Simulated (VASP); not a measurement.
# Density of states of RhGe

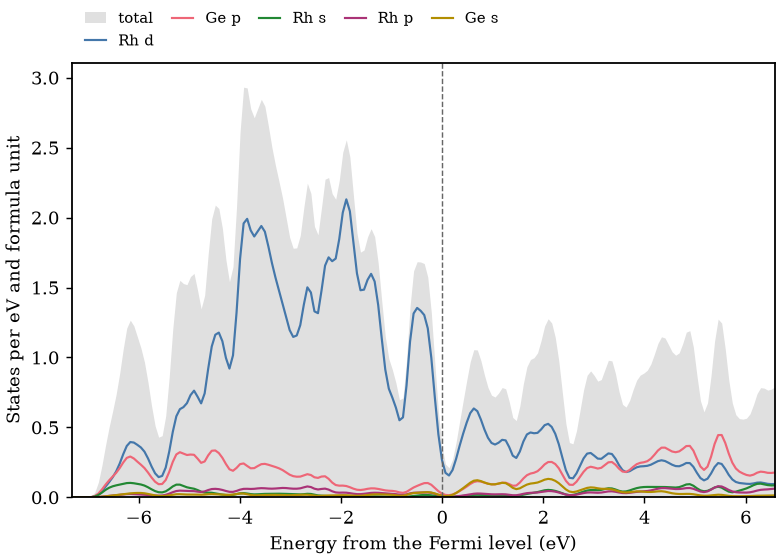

RhGe (space group P2₁3, No. 198); a = 4.838 Å. Computed with PBEsol in VASP (7 × 7 × 7 k-points). The curves are smoothed (Gaussian, σ = 0.1 eV). Projections count the spheres around the atoms, so they don't add up to the total; percentages are shares of the projected part. Zero is the Fermi level.

At the Fermi level the density of states is 0.36 states per eV and formula unit, mainly Rh d (83 %). That is read off the smoothed curve; the run's unsmoothed value, 0.18, hangs more on the mesh. The Fermi level lies at a dip of the curve, which within 1.5 eV rises to 1.9 below and 1.1 above. From the Fermi level filled states run without a break down to −6.7 eV; the lowest 1 eV of this range is a mix of Rh d (44 %), Ge p (34 %) and Rh s (14 %).

Measured cost: 36 s on 4 MPI ranks of AMD EPYC 7R43 (Zen 3), shared host (VASP, SCF and DOS, PBEsol, GeRh, 8 atoms, k-mesh 7×7×7, cutoff 410 eV).
